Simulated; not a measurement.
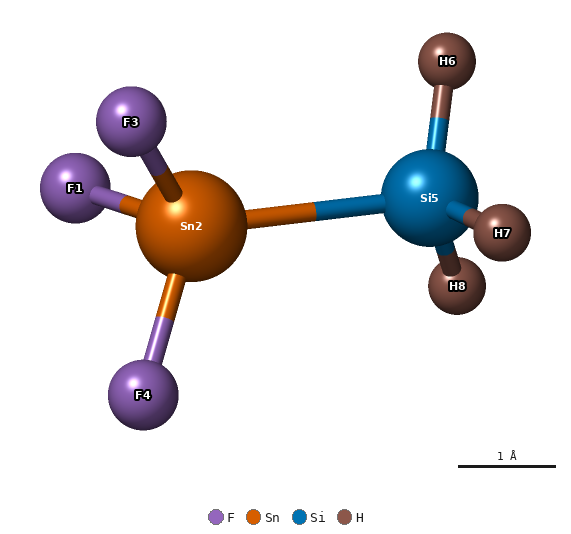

Figure 1. The input geometry (ball-and-stick view, seen at a tilt; atoms are numbered from 1 in the order of the input). Sticks mark near contacts.

**Molecular dynamics, with input and output: SnSiH₃F₃ (part 1 of 2)**

System: SnSiH₃F₃.
Method: RKS revPBE-d4/def2-SVP.

The geometry comes from this level: PBE0-D4/def2-TZVP. Figures and captions count atoms from 1; the log counts them from 0 in places.

Input file
```yaml
crystal:
  periodic: [false, false, false]
  atoms:
    - {symbol: F, position_ang: [0.165321, -2.193803, 1.388339]}
    - {symbol: Sn, position_ang: [0.794549, -0.774830, 0.288002]}
    - {symbol: F, position_ang: [2.267690, -0.076192, 1.269180]}
    - {symbol: F, position_ang: [1.622539, -1.679641, -1.166775]}
    - {symbol: Si, position_ang: [-0.973159, 0.954125, -0.376964]}
    - {symbol: H, position_ang: [-1.479056, 1.542121, 0.882911]}
    - {symbol: H, position_ang: [-0.282167, 1.951025, -1.224188]}
    - {symbol: H, position_ang: [-2.023615, 0.220095, -1.116306]}
basis:
  gaussian: {orbitals: def2-SVP}
hamiltonian: {xc: {name: revPBE}, dispersion: d4}
md: {timestep: 0.5 fs, n_steps: 30, ensemble: nve, temperature: 300, initial_velocities: maxwell_boltzmann, seed: 443}
```

Run on 4 threads of Intel Xeon @ 2.90GHz, 15 GiB of memory available, shared host.

Launched with:
```bash
dft run in.yaml --threads 4 --pin off --events-out ev --progress --plain --max-ram 10444MiB
```

Log
```
Functional definition: revPBE
  name "revPBE"
  cite "Zhang & Yang, Phys. Rev. Lett. 80, 890 (1998) doi:10.1103/PhysRevLett.80.890"
  cite "Perdew, Burke & Ernzerhof, Phys. Rev. Lett. 77, 3865 (1996) doi:10.1103/PhysRevLett.77.3865"
  parameter kappa = 1.245
  parameter beta = 0.06672455060314922
  exchange = pbe_x(kappa = kappa, mu = beta*pi^2/3)
  correlation = pbe_c(beta = beta)
1105 factors; their error is unknown
mean field evaluation 1: about -21891.8826 eV, gradient 6.2e1 eV
mean field evaluation 2: about -21848.6757 eV, gradient 1.7e2 eV
mean field evaluation 4: about -21898.3017 eV, gradient 6.0e0 eV
mean field evaluation 8: about -21898.4288 eV, gradient 6.7e-2 eV
mean field evaluation 16: about -21898.3656 eV, gradient 2.1e-5 eV
mean field -21898.36558100 eV, -804.7500918565 hartree, gradient 2.1e-5 eV, S^2 0.000000; 0 other end points of the search recorded, 0 dependent functions left out
the calculation of the forces begins
reference -21898.36563465 eV, -804.7500938282 hartree; 33, 33 occupied and 68, 68 virtual orbitals, 1105 factors
md step     0: t =     0.00 fs  T =   300.0 K  F+E_penalty+E_count = -21898.78985522 eV  E_kin = 0.232668 eV  conserved = -21898.55718722 eV  (25 SCF iters)
these checks for a lower state are left out or cut short: starts, cluster_reference, orbital_swaps, neighbouring_geometries, increment
1105 factors; their error is unknown
mean field -21898.36748149 eV, -804.7501616982 hartree, gradient 2.2e-5 eV, S^2 0.000000; 0 other end points of the search recorded, 0 dependent functions left out
the calculation of the forces begins
reference -21898.36753513 eV, -804.7501636694 hartree; 33, 33 occupied and 68, 68 virtual orbitals, 1105 factors
md step     1: t =     0.50 fs  T =   302.4 K  F+E_penalty+E_count = -21898.79172967 eV  E_kin = 0.234498 eV  conserved = -21898.55723168 eV  (29 SCF iters, 3 dispersion substeps)
[... from here on the SCF iterations and repeated set-up lines of each step are left out, up to the last step ...]
md step     2: t =     1.00 fs  T =   300.5 K  F+E_penalty+E_count = -21898.79031442 eV  E_kin = 0.233078 eV  conserved = -21898.55723624 eV  (28 SCF iters, 3 dispersion substeps)
md step     3: t =     1.50 fs  T =   294.3 K  F+E_penalty+E_count = -21898.78548872 eV  E_kin = 0.228284 eV  conserved = -21898.55720473 eV  (29 SCF iters, 3 dispersion substeps)
md step     4: t =     2.00 fs  T =   284.4 K  F+E_penalty+E_count = -21898.77771113 eV  E_kin = 0.220566 eV  conserved = -21898.55714562 eV  (29 SCF iters, 3 dispersion substeps)
md step     5: t =     2.50 fs  T =   271.8 K  F+E_penalty+E_count = -21898.76788886 eV  E_kin = 0.210820 eV  conserved = -21898.55706923 eV  (30 SCF iters, 3 dispersion substeps)
md step     6: t =     3.00 fs  T =   258.2 K  F+E_penalty+E_count = -21898.75720708 eV  E_kin = 0.200220 eV  conserved = -21898.55698711 eV  (30 SCF iters, 3 dispersion substeps)
md step     7: t =     3.50 fs  T =   245.0 K  F+E_penalty+E_count = -21898.74694845 eV  E_kin = 0.190038 eV  conserved = -21898.55691000 eV  (30 SCF iters, 3 dispersion substeps)
md step     8: t =     4.00 fs  T =   234.0 K  F+E_penalty+E_count = -21898.73832745 eV  E_kin = 0.181481 eV  conserved = -21898.55684606 eV  (30 SCF iters, 3 dispersion substeps)
md step     9: t =     4.50 fs  T =   226.4 K  F+E_penalty+E_count = -21898.73235454 eV  E_kin = 0.175552 eV  conserved = -21898.55680233 eV  (30 SCF iters, 3 dispersion substeps)
md step    10: t =     5.00 fs  T =   223.0 K  F+E_penalty+E_count = -21898.72972839 eV  E_kin = 0.172946 eV  conserved = -21898.55678227 eV  (30 SCF iters, 3 dispersion substeps)
md step    11: t =     5.50 fs  T =   224.3 K  F+E_penalty+E_count = -21898.73076707 eV  E_kin = 0.173979 eV  conserved = -21898.55678846 eV  (30 SCF iters, 3 dispersion substeps)
md step    12: t =     6.00 fs  T =   230.2 K  F+E_penalty+E_count = -21898.73536963 eV  E_kin = 0.178548 eV  conserved = -21898.55682127 eV  (30 SCF iters, 3 dispersion substeps)
md step    13: t =     6.50 fs  T =   240.0 K  F+E_penalty+E_count = -21898.74301535 eV  E_kin = 0.186137 eV  conserved = -21898.55687823 eV  (30 SCF iters, 3 dispersion substeps)
md step    14: t =     7.00 fs  T =   252.5 K  F+E_penalty+E_count = -21898.75280496 eV  E_kin = 0.195851 eV  conserved = -21898.55695434 eV  (30 SCF iters, 3 dispersion substeps)
md step    15: t =     7.50 fs  T =   266.3 K  F+E_penalty+E_count = -21898.76354625 eV  E_kin = 0.206505 eV  conserved = -21898.55704076 eV  (30 SCF iters, 3 dispersion substeps)
md step    16: t =     8.00 fs  T =   279.5 K  F+E_penalty+E_count = -21898.77389154 eV  E_kin = 0.216765 eV  conserved = -21898.55712645 eV  (28 SCF iters, 3 dispersion substeps)
md step    17: t =     8.50 fs  T =   290.5 K  F+E_penalty+E_count = -21898.78251785 eV  E_kin = 0.225321 eV  conserved = -21898.55719733 eV  (30 SCF iters, 3 dispersion substeps)
md step    18: t =     9.00 fs  T =   298.0 K  F+E_penalty+E_count = -21898.78834211 eV  E_kin = 0.231102 eV  conserved = -21898.55724038 eV  (30 SCF iters, 3 dispersion substeps)
md step    19: t =     9.50 fs  T =   301.1 K  F+E_penalty+E_count = -21898.79073299 eV  E_kin = 0.233488 eV  conserved = -21898.55724466 eV  (30 SCF iters, 3 dispersion substeps)
md step    20: t =    10.00 fs  T =   299.8 K  F+E_penalty+E_count = -21898.78967985 eV  E_kin = 0.232475 eV  conserved = -21898.55720490 eV  (30 SCF iters, 3 dispersion substeps)
md step    21: t =    10.50 fs  T =   294.9 K  F+E_penalty+E_count = -21898.78586252 eV  E_kin = 0.228738 eV  conserved = -21898.55712423 eV  (30 SCF iters, 3 dispersion substeps)
md step    22: t =    11.00 fs  T =   288.3 K  F+E_penalty+E_count = -21898.78058028 eV  E_kin = 0.223561 eV  conserved = -21898.55701906 eV  (30 SCF iters, 3 dispersion substeps)
md step    23: t =    11.50 fs  T =   281.9 K  F+E_penalty+E_count = -21898.77551048 eV  E_kin = 0.218599 eV  conserved = -21898.55691131 eV  (30 SCF iters, 3 dispersion substeps)
md step    24: t =    12.00 fs  T =   277.9 K  F+E_penalty+E_count = -21898.77235032 eV  E_kin = 0.215522 eV  conserved = -21898.55682791 eV  (29 SCF iters, 3 dispersion substeps)
md step    25: t =    12.50 fs  T =   278.0 K  F+E_penalty+E_count = -21898.77240956 eV  E_kin = 0.215620 eV  conserved = -21898.55679002 eV  (30 SCF iters, 3 dispersion substeps)
md step    26: t =    13.00 fs  T =   283.0 K  F+E_penalty+E_count = -21898.77628264 eV  E_kin = 0.219475 eV  conserved = -21898.55680719 eV  (30 SCF iters, 3 dispersion substeps)
md step    27: t =    13.50 fs  T =   292.5 K  F+E_penalty+E_count = -21898.78369770 eV  E_kin = 0.226823 eV  conserved = -21898.55687475 eV  (30 SCF iters, 3 dispersion substeps)
md step    28: t =    14.00 fs  T =   305.1 K  F+E_penalty+E_count = -21898.79358744 eV  E_kin = 0.236612 eV  conserved = -21898.55697556 eV  (30 SCF iters, 3 dispersion substeps)
md step    29: t =    14.50 fs  T =   318.8 K  F+E_penalty+E_count = -21898.80435173 eV  E_kin = 0.247266 eV  conserved = -21898.55708614 eV  (30 SCF iters, 3 dispersion substeps)
these checks for a lower state are left out or cut short: starts, cluster_reference, orbital_swaps, neighbouring_geometries, increment
1105 factors; their error is unknown
mean field -21898.39328834 eV, -804.7511100823 hartree, gradient 9.8e-6 eV, S^2 0.000000; 0 other end points of the search recorded, 0 dependent functions left out
the calculation of the forces begins
reference -21898.39334185 eV, -804.7511120488 hartree; 33, 33 occupied and 68, 68 virtual orbitals, 1105 factors
1105 factors; their error is unknown
mean field evaluation 256: about -21898.4564 eV, gradient 2.3e-1 eV
mean field -21898.39328834 eV, -804.7511100823 hartree, gradient 9.8e-6 eV, S^2 0.000000; 1 other end points of the search recorded, 0 dependent functions left out
the calculation of the forces begins
reference -21898.39334185 eV, -804.7511120488 hartree; 33, 33 occupied and 68, 68 virtual orbitals, 1105 factors
md step    30: t =    15.00 fs  T =   331.4 K  F+E_penalty+E_count = -21898.81422121 eV  E_kin = 0.257038 eV  conserved = -21898.55718349 eV  (28 SCF iters, 3 dispersion substeps)
```

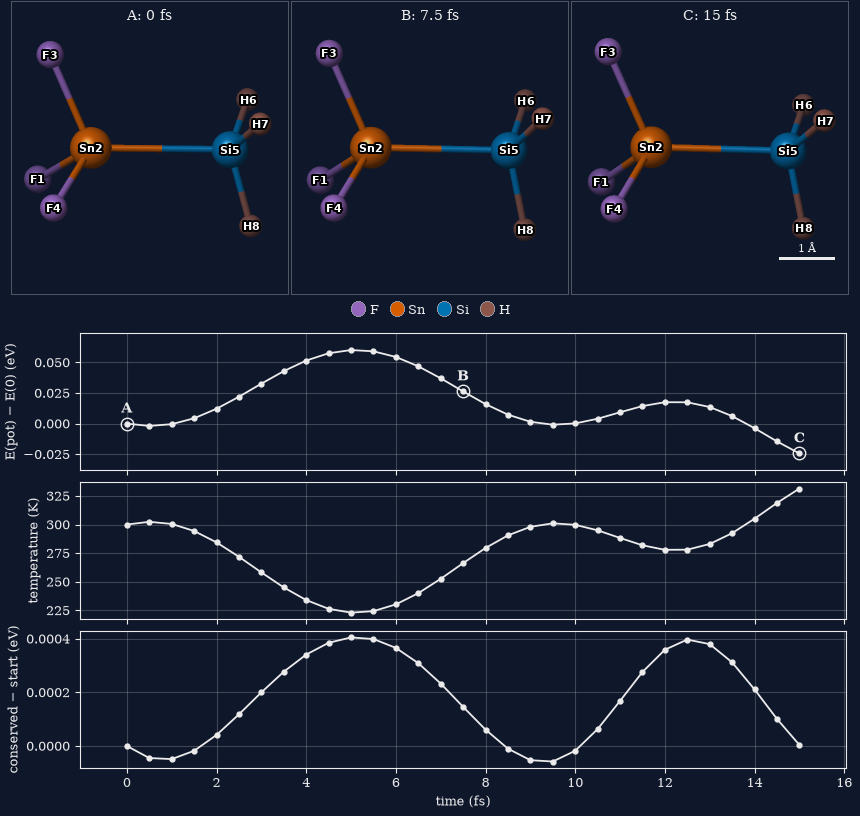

Figure 2. Frames of the molecular dynamics (ball-and-stick, seen on its broad side) above the curves, on which the letters mark them. The trajectory kept here has 31 frames over 15 fs. The temperature starts at 300 K, ranges from 223 to 331 K and averages 293 K over the second half. The potential energy ends 0.024 eV below its first value. The conserved quantity stays within 0.00046 eV. After an unweighted best fit of the last frame on the first, the root-mean-square displacement is 0.09 Å.

```
Total energy: -21898.81427472 eV, -804.7665810464 hartree
Atom 0 at     0.070325    -2.197747     1.371625 Å, force    -0.243985    -0.643363     0.534003 eV/Å
Atom 1 at     0.785616    -0.769231     0.305898 Å, force     1.499238     0.376946    -0.624835 eV/Å
Atom 2 at     2.373412    -0.045774     1.246311 Å, force    -0.487541    -0.237065    -0.123556 eV/Å
Atom 3 at     1.649154    -1.665947    -1.228013 Å, force    -0.217947     0.103006     0.309567 eV/Å
Atom 4 at    -0.958527     0.910472    -0.388034 Å, force    -0.289618     0.112289     0.267881 eV/Å
Atom 5 at    -1.520550     1.396037     0.889287 Å, force    -0.186922     0.166441     0.347870 eV/Å
Atom 6 at    -0.366625     2.025281    -1.144822 Å, force     0.214283     0.246604    -0.357283 eV/Å
Atom 7 at    -1.957100     0.091682    -1.100940 Å, force    -0.287507    -0.124858    -0.353648 eV/Å
Dipole moment:    -0.771327     0.690073    -0.224854 e Å
```

Trajectory as extended XYZ (Å, eV, eV/Å), 31 frames, from step=0 to step=30
```
8
Properties=species:S:1:pos:R:3:forces:R:3 step=0 time_fs=0.0 energy=-21898.78985 temperature=300.0
F     0.1653   -2.1938    1.3883   -0.4832  -1.0490   0.8181
Sn    0.7945   -0.7748    0.2880   -1.0245   1.0002  -0.3850
F     2.2677   -0.0762    1.2692    1.0877   0.5313   0.7277
F     1.6225   -1.6796   -1.1668    0.6065  -0.6647  -1.0907
Si   -0.9732    0.9541   -0.3770    0.0891  -0.0861   0.0331
H    -1.4791    1.5421    0.8829   -0.1412   0.1585   0.2767
H    -0.2822    1.9510   -1.2242    0.1298   0.2524  -0.2025
H    -2.0236    0.2201   -1.1163   -0.2642  -0.1426  -0.1774
8
Properties=species:S:1:pos:R:3:forces:R:3 step=1 time_fs=0.5 energy=-21898.79173 temperature=302.4
F     0.1633   -2.1914    1.3858   -0.5134  -1.1221   0.8752
Sn    0.7943   -0.7750    0.2888   -0.9465   1.0757  -0.4425
F     2.2701   -0.0757    1.2675    1.0640   0.5173   0.7157
F     1.6227   -1.6783   -1.1675    0.5974  -0.6590  -1.0769
Si   -0.9725    0.9521   -0.3775    0.1302   0.1029   0.0340
H    -1.4812    1.5393    0.8899   -0.1007   0.1071   0.1640
H    -0.2767    1.9640   -1.2242    0.0156   0.0925  -0.0885
H    -2.0220    0.2099   -1.1124   -0.2467  -0.1144  -0.1809
8
Properties=species:S:1:pos:R:3:forces:R:3 step=2 time_fs=1.0 energy=-21898.79031 temperature=300.5
F     0.1612   -2.1891    1.3833   -0.5422  -1.1914   0.9292
Sn    0.7940   -0.7752    0.2896   -0.8626   1.1464  -0.4983
F     2.2726   -0.0752    1.2660    1.0358   0.5014   0.7008
F     1.6230   -1.6771   -1.1684    0.5856  -0.6506  -1.0588
Si   -0.9718    0.9501   -0.3780    0.1553   0.2836   0.0367
H    -1.4836    1.5367    0.8974   -0.0581   0.0543   0.0465
H    -0.2712    1.9772   -1.2244   -0.0951  -0.0649   0.0206
H    -2.0210    0.1995   -1.1088   -0.2187  -0.0788  -0.1767
8
Properties=species:S:1:pos:R:3:forces:R:3 step=3 time_fs=1.5 energy=-21898.78549 temperature=294.3
F     0.1591   -2.1869    1.3810   -0.5695  -1.2565   0.9797
Sn    0.7936   -0.7754    0.2904   -0.7737   1.2118  -0.5521
F     2.2752   -0.0746    1.2645    1.0034   0.4835   0.6833
F     1.6233   -1.6760   -1.1694    0.5715  -0.6395  -1.0364
Si   -0.9712    0.9481   -0.3786    0.1636   0.4483   0.0415
H    -1.4862    1.5343    0.9049   -0.0156   0.0025  -0.0701
H    -0.2659    1.9902   -1.2246   -0.1979  -0.2135   0.1199
H    -2.0206    0.1889   -1.1057   -0.1817  -0.0367  -0.1657
8
Properties=species:S:1:pos:R:3:forces:R:3 step=4 time_fs=2.0 energy=-21898.77771 temperature=284.4
F     0.1568   -2.1850    1.3788   -0.5949  -1.3167   1.0264
Sn    0.7933   -0.7755    0.2912   -0.6803   1.2714  -0.6037
F     2.2780   -0.0739    1.2632    0.9670   0.4639   0.6633
F     1.6237   -1.6749   -1.1705    0.5549  -0.6259  -1.0100
Si   -0.9705    0.9462   -0.3791    0.1559   0.5914   0.0481
H    -1.4888    1.5318    0.9123    0.0247  -0.0461  -0.1810
H    -0.2611    2.0027   -1.2245   -0.2896  -0.3484   0.2060
H    -2.0205    0.1782   -1.1030   -0.1378   0.0103  -0.1492
8
Properties=species:S:1:pos:R:3:forces:R:3 step=5 time_fs=2.5 energy=-21898.76789 temperature=271.8
F     0.1545   -2.1832    1.3767   -0.6182  -1.3716   1.0690
Sn    0.7930   -0.7756    0.2920   -0.5832   1.3248  -0.6526
F     2.2809   -0.0732    1.2619    0.9268   0.4426   0.6411
F     1.6242   -1.6739   -1.1717    0.5362  -0.6099  -0.9797
Si   -0.9698    0.9443   -0.3796    0.1338   0.7095   0.0561
H    -1.4913    1.5293    0.9192    0.0615  -0.0899  -0.2819
H    -0.2570    2.0144   -1.2239   -0.3680  -0.4661   0.2769
H    -2.0208    0.1675   -1.1007   -0.0889   0.0606  -0.1288
8
Properties=species:S:1:pos:R:3:forces:R:3 step=6 time_fs=3.0 energy=-21898.75721 temperature=258.2
F     0.1521   -2.1815    1.3748   -0.6392  -1.4209   1.1071
Sn    0.7926   -0.7757    0.2928   -0.4832   1.3715  -0.6987
F     2.2839   -0.0724    1.2607    0.8833   0.4199   0.6167
F     1.6248   -1.6730   -1.1731    0.5155  -0.5917  -0.9458
Si   -0.9691    0.9425   -0.3801    0.0996   0.8011   0.0650
H    -1.4937    1.5265    0.9255    0.0934  -0.1276  -0.3698
H    -0.2537    2.0249   -1.2227   -0.4319  -0.5646   0.3316
H    -2.0214    0.1569   -1.0987   -0.0375   0.1123  -0.1061
8
Properties=species:S:1:pos:R:3:forces:R:3 step=7 time_fs=3.5 energy=-21898.74695 temperature=245.0
F     0.1497   -2.1801    1.3730   -0.6576  -1.4640   1.1404
Sn    0.7922   -0.7757    0.2935   -0.3811   1.4112  -0.7416
F     2.2870   -0.0716    1.2596    0.8366   0.3958   0.5906
F     1.6254   -1.6722   -1.1746    0.4928  -0.5714  -0.9084
Si   -0.9683    0.9407   -0.3806    0.0561   0.8658   0.0744
H    -1.4959    1.5234    0.9309    0.1196  -0.1584  -0.4423
H    -0.2515    2.0342   -1.2206   -0.4807  -0.6426   0.3696
H    -2.0220    0.1467   -1.0969    0.0143   0.1636  -0.0827
8
Properties=species:S:1:pos:R:3:forces:R:3 step=8 time_fs=4.0 energy=-21898.73833 temperature=234.0
F     0.1471   -2.1788    1.3713   -0.6732  -1.5007   1.1687
Sn    0.7919   -0.7757    0.2943   -0.2775   1.4436  -0.7811
F     2.2902   -0.0707    1.2585    0.7871   0.3704   0.5628
F     1.6260   -1.6714   -1.1762    0.4684  -0.5492  -0.8678
Si   -0.9676    0.9390   -0.3812    0.0057   0.9041   0.0841
H    -1.4977    1.5200    0.9352    0.1395  -0.1817  -0.4979
H    -0.2505    2.0418   -1.2177   -0.5142  -0.6993   0.3911
H    -2.0225    0.1368   -1.0953    0.0642   0.2128  -0.0600
```

Time and hardware: the run behind this (8 atoms in its input) took 22 s (wall time) on 4 threads of Intel Xeon Platinum 8375C. The machine was shared, so the time is rough. The program was a development build.
